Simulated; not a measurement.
# In_Zn (0) in a 72-atom cell of ZnO (P6_3mc), part 2 of 2

How does the lattice of ZnO (P6_3mc) respond to In_Zn at charge 0, and which states lie at the filling edge? The model is a cell of 72 host atoms with 1 Zn taken out and 1 In put in.

Plane-wave PAW DFT, r2SCAN; relaxation and single points of a defect supercell.

So far: The structure; Relaxation, r2SCAN.

## Step 2: Relaxation, r2SCAN (continued)

Level of this step: plane-wave PAW DFT, r2SCAN; relaxation of all atoms of a defect supercell; PAW set soft_1.

Relaxation path:

```
step  energy less that of the first step (eV)  largest force component (eV/Å)
   1                                   0.0000                          2.5740
   2                                  -1.0078                          0.8579
   3                                  -1.4895                          0.0568
   4                                  -1.4931                          0.0284
   5                                  -1.4935                          0.0052
```

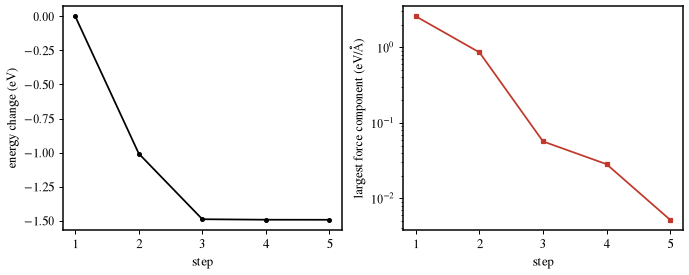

Energy and largest force along the relaxation.

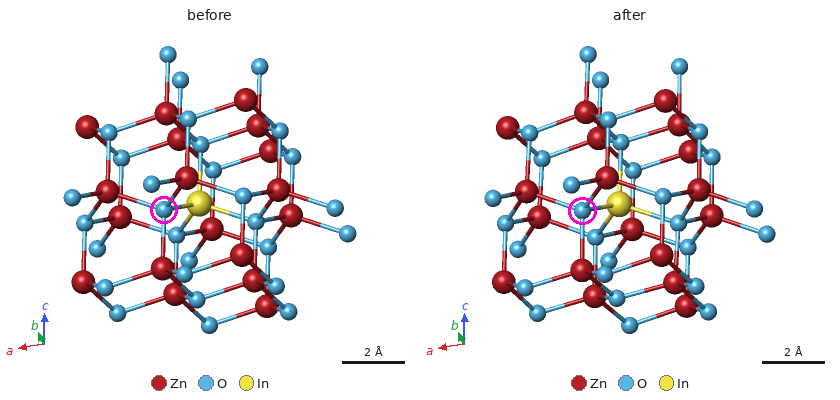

Before and after: the atoms that start within 5 Å of the centre. O43, which moves most, is ringed if it is among them.

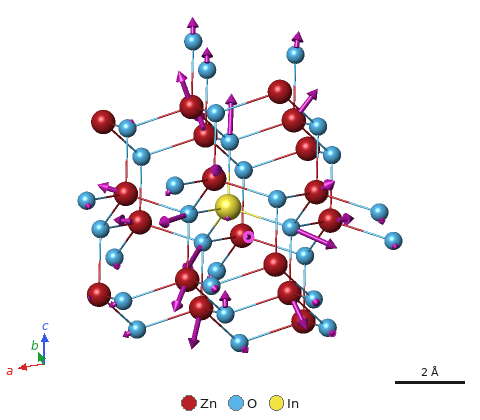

Displacements in the relaxation from the typed sites near the centre, exaggerated, the mean shift taken out; the longest in the cell stands for 0.11 Å.

The atoms that moved most (Å, from the sites as typed, ahead of the random displacement, the mean shift of all atoms taken out):

```
atom      dx      dy      dz  length
 O43   0.002   0.099  -0.043   0.108
 O35   0.084  -0.049  -0.044   0.107
 O11  -0.082  -0.052  -0.044   0.107
 O40  -0.003   0.002   0.102   0.102
Zn33   0.034  -0.018  -0.071   0.081
Zn41   0.001   0.036  -0.071   0.079
 Zn9  -0.029  -0.018  -0.072   0.079
Zn45  -0.001   0.043   0.059   0.073
```

The largest force component ends at 0.0052 eV/Å, within the tolerance of 0.02 eV/Å. The energy fell by 1.49 eV, counted from the randomly displaced start.

Neighbours of In38 at the end:

```
atom  distance (Å)
 O11         2.073
 O43         2.074
 O35         2.074
 O40         2.090
 O36         3.180
Zn41         3.275
 Zn9         3.276
Zn33         3.279
Zn14         3.280
Zn70         3.281
Zn46         3.282
 Zn6         3.282
Zn30         3.283
Zn62         3.284
Zn37         3.285
Zn45         3.287
```

## Step 3: Single point

The relaxed structure is kept and the sampling changed to a 2×2×2 shifted mesh. This run also reports how far each state near the gap is spread, and the spin density at the nuclei.

The sampling is now a 2×2×2 shifted mesh.

q0_M1.point/input.yaml

```yaml
crystal:
  checkpoint: "../q0_M1.relax.run"
  host: checkpoint
basis:
  ecutwfc: 500
  xc_grid: 2
hamiltonian:
  xc: r2scan
  pseudopotentials: { kind: paw, paw: { folder: soft_1 } }
kpoints:
  mp_grid: { grid: [2, 2, 2], shift: [0.5, 0.5, 0.5] }
magnetization:
  spin_polarized: true
  initial_magnetization: 1
  spin_locking: { lock_magnetization: hard }
scf:
  occupations: { method: fermi_dirac, width: 0.01 }
  max_iter: 80
output:
  forces: true
  eigenvalues: true
  charged_corrections:
    epsilon: [5.3, 5.3, 5.34]
    static_epsilon: [10.07, 10.07, 10.93]
    defect_position: [0.444444, 0.555556, 0.500209]
  eigenstates: { localisation: true }
  populations: true
  efg: {}
checkpoint:
  read: "../q0_M1.relax.run"
  write: "../q0_M1.point.run"
  compress: false
  write_wavefunctions: false
  write_every: 100000
```

Command:

```
> dft run input.yaml --threads 4 --pin off --max-ram 15073MiB --backend cpu --events-out ev --progress --plain --runs-dir out
```

Numbers of over 12 decimals in the logs are rounded to 6 here.

The log of the run:

```text
[...]
crystal.checkpoint: the structure is that of <dir>, a `relax` run, at its step 5: its result, under r2scan at a charge of 0 e; 72 atoms read, 0 with a starting moment; crystal.structure_sha256 for this input is
In: output.efg is read without spin–orbit coupling, which moves field gradients at and beside such atoms by some per cent and up to a factor of two; PAW files take it under magnetization.noncollinear and magnetization.spin_orbit
[...]
Crystal: 72 atoms, lattice volume = 850.248 Å³
Basis set: ecut = 500 eV, 21561 PW (Γ), exchange–correlation on 144×144×160 points (8 copies of the dense FFT grid, shifted against one another)
Bands: 397, of which v1, the nominal top of the filled ones, is band 325 counted from 1 (324 counted from 0)
Symmetry: 1 space group operations
[...]
k-points: 4 of 8 (time reversal used)
[...]
Stability of the state it starts from, as read at its close in the collinear treatment: not read, because the mixer in use, unlike msr1, does not test its closes by its own steps (another_mixer); its run was given moments
Starting moments: Σ|m| = 1 μB on 72 of 72 sites; this step starts from the density that it was given
[...]
SCF iter  11: F=-142502.694414 eV  HF=-142502.694414 eV  |F-HF|=8.47e-9  |Δ(HF+E_count)|=   3.26e-9  Δρ=6.92e-7 (↑6.74e-7 ↓6.92e-7)  dr2=1.03e-8  dr2_τ=9.56e-11  dr2_m=3.49e-10  M=1.000 μB ∫|m|=1.032 μB  ethr=7.17e-12  ⟨swp⟩=3.0  Hψ=7842  notcnv=0
SCF 1 converged in 11 iterations: F = -142502.694414 eV  dr2 = 1.03e-8
[...]
this state was not tested for a lower state beside it, because the mixer in use, unlike msr1, does not test its closes by its own steps (another_mixer; see scf.mixing.algorithm and scf.lower_state_search)
SCF converged after 11 iterations
Magnetization: 1.0000 μB (325.0000 up, 324.0000 down)
Absolute magnetization: 1.0417 μB (∫|ρ↑−ρ↓|, with the PAW one-centre terms)
[...]
Per-site moments (μB) at R_I (Å): [(0.00134642, 0.810290), (0.00146439, 0.810448), (0.011229, 0.810142), [... 69 left out ...]
Free energy (F): -142502.694414 eV
[...]
Internal energy: -142502.694414 eV  (E = F + TS)
E sigma→0 (E₀):  -142502.694414 eV
Fermi energy:    9.235595 (↑ 9.851943, ↓ 8.010456) eV
[...]
--- Forces (eV/Å), atoms counted from 1 ---
  atom   1  Zn    -0.01629506    -0.00609413     0.00017679
  atom   2  Zn     0.00496298    -0.01987720     0.00638412
  [... 3 atoms left out ...]
  atom   6  Zn    -0.00621791    -0.04532458     0.01209903
  [... 2 atoms left out ...]
  atom   9  Zn    -0.02144622    -0.01402368    -0.01992512
  [... 1 atom left out ...]
  atom  11  O      0.06380290     0.06917443     0.02048693
  [... 18 atoms left out ...]
  atom  30  Zn     0.01261826    -0.03840563     0.01183901
  [... 4 atoms left out ...]
  atom  35  O     -0.06931985     0.04370670     0.02263121
  atom  36  O      0.00294809    -0.00482505     0.03201136
  atom  37  Zn     0.01906619    -0.00550796     0.02827590
  atom  38  In     0.00635454     0.00100304    -0.00854630
  [... 1 atom left out ...]
  atom  40  O      0.01313254    -0.00523513    -0.08587174
  [... 2 atoms left out ...]
  atom  43  O     -0.02257818    -0.09439745     0.02059360
  [... 29 atoms left out ...]
  max |Σ_I F_I| component: 1.93e-2 eV/Å
--- PAW observables at the nuclei: V_zz in 10²¹ V/m², potentials from the cell's mean, atoms counted from 1 ---
  [... 10 lines on atoms farther from the defect left out ...]
  atom   6  Zn V_zz =    +1.647477   η = 0.7203   by run symmetry: allowed
            electrostatic potential = -3945.956824 V   contact ρ = 169866.366452 e/Å³   contact ρ_s (e/Å³): all electrons +0.672551, valence +0.673549
  [... 4 lines on atoms farther from the defect left out ...]
  atom   9  Zn V_zz =    +2.880856   η = 0.4943   by run symmetry: allowed
[...]
atom  11  O  V_zz =    +1.805944   η = 0.2288   by run symmetry: allowed
[...]
atom  30  Zn V_zz =    +1.681997   η = 0.7050   by run symmetry: allowed
[...]
atom  35  O  V_zz =    +1.922073   η = 0.1876   by run symmetry: allowed
[...]
atom  36  O  V_zz =    -0.304726   η = 0.1386   by run symmetry: allowed
[...]
atom  37  Zn V_zz =    +2.004252   η = 0.1567   by run symmetry: allowed
[...]
atom  38  In V_zz =    +1.638278   η = 0.1413   by run symmetry: allowed
[...]
atom  40  O  V_zz =    +1.842913   η = 0.0191   by run symmetry: allowed
[...]
atom  43  O  V_zz =    +1.816135   η = 0.2299   by run symmetry: allowed
[...]
--- Band table (eV; the first three rows and the last of 8) ---
[...]
[... further k-points left out ...]
--- Löwdin populations: 72 sites ---
  site symbol       q [e]    m [muB]
     0     Zn     10.5248     0.0109
     1     Zn     10.5259     0.0099
  [... 3 atoms left out ...]
     5     Zn     10.5222     0.0166
  [... 2 atoms left out ...]
     8     Zn     10.5232     0.0167
  [... 1 atom left out ...]
    10      O      7.1373     0.0227
  [... 18 atoms left out ...]
    29     Zn     10.5249     0.0189
  [... 4 atoms left out ...]
    34      O      7.1374     0.0217
    35      O      7.2994     0.0111
    36     Zn     10.5276     0.0193
    37     In     12.0820     0.0939
  [... 1 atom left out ...]
    39      O      7.1390     0.0219
  [... 2 atoms left out ...]
    42      O      7.1373     0.0227
  [... 29 atoms left out ...]
  spilling = 0.008982 (of n_electrons = 649.000000)
```

Wall time 6.8 min (4 threads of Arm Neoverse V2, shared host); peak memory 8.3 GiB; 25 min of CPU time.

Reading the cycles: dr2 is the Hartree energy of the density residual (eV), the measure of convergence; HF is the Harris–Foulkes estimate of the energy, which meets the free energy F at convergence.

Under r2SCAN at a 2×2×2 shifted mesh the largest force component on this structure is 0.09 eV/Å.

From eigenstates.tsv, first k-point; energies on the run's zero. The participation number counts the atoms that a state is spread over, of 72; bands count from 0.

```
spin  band  energy (eV)  occupation  participation  largest share on  share
down   318        6.628        1.00           54.6                O4   0.04
down   319        6.679        1.00           48.5               O63   0.04
down   320        6.682        1.00           56.9               O23   0.03
down   321        6.693        1.00           53.2               O44   0.04
down   322        6.830        1.00           57.0               O51   0.03
down   323        6.906        1.00           55.7               O55   0.03
down   324        9.551        0.00           53.4              In38   0.06
down   325       10.307        0.00           42.0              In38   0.09
down   326       10.588        0.00           59.6               O19   0.03
down   327       10.786        0.00           63.3              Zn34   0.03
down   328       11.336        0.00           54.2              In38   0.04
  up   319        6.663        1.00           51.7               O63   0.04
  up   320        6.665        1.00           56.6               O23   0.03
  up   321        6.676        1.00           53.0               O44   0.04
  up   322        6.813        1.00           56.9               O51   0.03
  up   323        6.890        1.00           55.4               O55   0.03
  up   324        9.480        1.00           47.6              In38   0.08
  up   325       10.235        0.00           42.0              In38   0.09
  up   326       10.552        0.00           59.6               O19   0.03
  up   327       10.743        0.00           62.5              Zn34   0.03
  up   328       11.290        0.00           54.4              In38   0.04
  up   329       11.483        0.00           58.0               O63   0.03
```

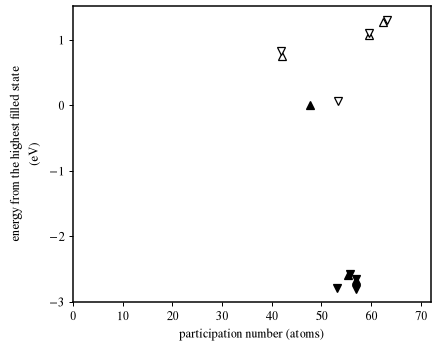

States next to the filling edge at the first k-point: energy against spread. Filled marks are occupied, open marks empty; triangles up and down are the spins.

Löwdin populations of the atoms near the centre, and their excess over far atoms of the same element, which can also hold differences between inequivalent host sites (the log counts sites from 0):

```
atom  distance from the centre (Å)  electrons  excess
In38                          0.01     12.082       -
 O35                          2.07      7.137  -0.181
 O11                          2.07      7.137  -0.181
 O43                          2.08      7.137  -0.181
 O40                          2.08      7.139  -0.179
 O36                          3.19      7.299  -0.019
 Zn6                          3.28     10.522  -0.005
Zn30                          3.28     10.525  -0.002
```

The atoms' spheres hold 0.46 of the 1 μB, none over 0.03 μB.

Contact couplings A = (2/3) μ0 ge μB gN μN ρs / (2S h), for each element's most abundant magnetic isotope:

```
atom  isotope  distance from the centre (Å)  contact spin density (e/Å³)  A (MHz)
In38    115In                          0.01                         10.3   1501.5
 O40      17O                          2.08                        0.927    -83.2
 O35      17O                          2.07                        0.858    -77.1
 O11      17O                          2.07                        0.832    -74.7
 O43      17O                          2.08                        0.832    -74.7
 O36      17O                          3.19                        0.473    -42.5
 O19      17O                          3.79                        0.440    -39.5
 O16      17O                          3.79                        0.428    -38.5
 O48      17O                          3.80                        0.428    -38.4
 O32      17O                          3.79                        0.426    -38.3
```

From the caveats of place-levels on the r2SCAN run of this state at a 2×2×2 shifted mesh, each cut to its opening words:

- charge 0 (1 μB): a band-filling correction moves a carrier to the host's band edge, which changes its energy by -0.687 eV
- charge 0 (1 μB): its displacements don't fall off away from the defect: farther atoms stand 0.015 Å off the host's places
- charge 0 (1 μB): its moments are held at its close (magnetization.spin_locking), by a field of 0.245 eV a Bohr magneton, and its energy and levels are of the state that this [...]
- charge 0 (1 μB): flagged: stability check not made

## Step 4: Results

| Property | Result |
| --- | --- |
| charge | 0 |
| total moment | 1.00 μB, locked in the input |
| energy gained in the first finished relaxation of this state as set up | 1.49 eV, from the randomly displaced start |
| largest displacement from the ideal sites | 0.11 Å |
| neighbours of In38 | O 2.07, O 2.07, O 2.07, O 2.09, O 3.18, Zn 3.28, Zn 3.28, Zn 3.28, Zn 3.28, Zn 3.28, Zn 3.28, Zn 3.28, Zn 3.28, Zn 3.28 Å |
| move of In38 off its site | 0.01 Å |
| states at the filling edge | highest filled above lowest empty |

In words: At charge 0 the cell relaxes by 1.49 eV from its start (a figure that depends in part on that start) in its first finished relaxation; after the last one (r2SCAN) atoms stand up to 0.11 Å from the ideal sites. place-levels (r2SCAN) holds charge 0 at 1 μB, and puts (+1/0) at 1.28 eV (with band filling) and (0/−1) at 1.29 eV (with band filling) above the valence top, with a gap of 1.23 eV. The energy fell by 1.494 eV from the randomly displaced start; against the sites as typed, O43 ends farthest off, by 0.11 Å, once the mean shift is taken out. Under r2SCAN at a 2×2×2 shifted mesh, the highest filled level lies above the lowest empty one, over k-points or spin channels, under a smearing of 0.01 eV. Under r2SCAN at a 2×2×2 shifted mesh, the place-levels run that reads this state adds a band-filling term of -0.69 eV, which it does where it finds carriers beyond a band edge of the host. Under r2SCAN the spin or a carrier reads as spread out; as far as it is, those hyperfine couplings shrink as the cell grows and aren't those of a centre alone. Limits: r2SCAN makes the gap too small and tends to spread out bound carriers; spin–orbit coupling, which can matter with heavy atoms, is left out.

[Logs are printed without paths, hosts, clocks, repeated set-up lines and the standing remarks that a program may print on its own settings, such as how far it seeks lower states.]

[Hosts, paths, dates, database ids (printed as entryN), source tags and the programs' standing remarks are cut or masked in the printed files.]

[A defect's name tells the site on which it was built; relaxed atoms can leave that site.]

[For some hosts the program warned that the k-mesh of the response run may be too coarse for force constants and the static dielectric constant; such warnings are not shown here.]
